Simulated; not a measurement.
# ε₂ of PbI₂ by PBEsol, LDA and r²SCAN

PbI₂ (space group P3̄m1, No. 164), with a = 4.555 Å and c = 6.977 Å. The same cell was run with PBEsol, LDA and r²SCAN on 9 × 9 × 5 k-points with the bands interpolated in between, from independent transitions between the bands. The plot shows ε₂ for a field across the optic axis.

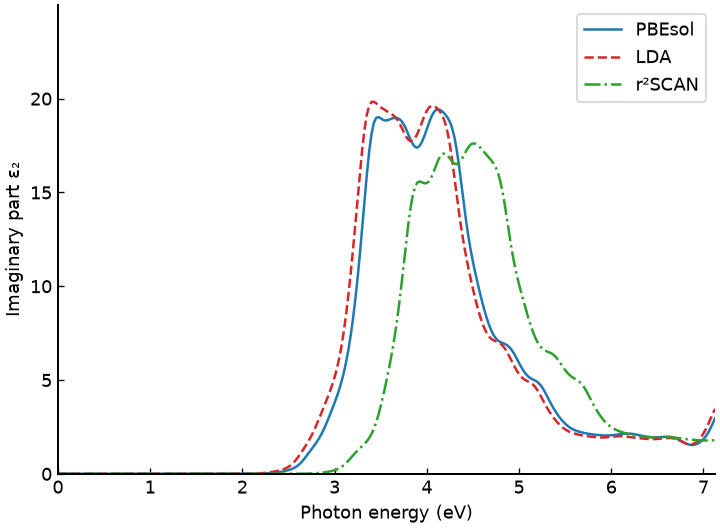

| functional | smallest vertical gap (eV) | ε∞, field across the optic axis |
| --- | --- | --- |
| PBEsol | 2.12 | 7.55 |
| LDA | 2.04 | 7.76 |
| r²SCAN | 2.61 | 6.49 |

r²SCAN opens the widest vertical gap, 2.61 eV, 0.57 eV more than LDA, and has the lowest ε∞. Excitons are missing, so measured absorption is stronger near its onset. Local fields are left out. These functionals as a rule give too small a gap, while the missing spin–orbit coupling, sizeable for Pb and I, as a rule widens it.

Unless a measurement is named, the values are calculated.

Measured cost of the runs behind these results (SCF, optical response and bands, PbI2, 3 atoms, k-mesh 6×6×4, dense mesh 9×9×5), all on 4 threads of AMD EPYC 9R45 (Zen 5), shared host:

| level | cutoff | wall time |
| --- | --- | --- |
| PBEsol | 420 eV | 15 s |
| LDA | 420 eV | 15 s |
| r2SCAN | 500 eV | 26 s |
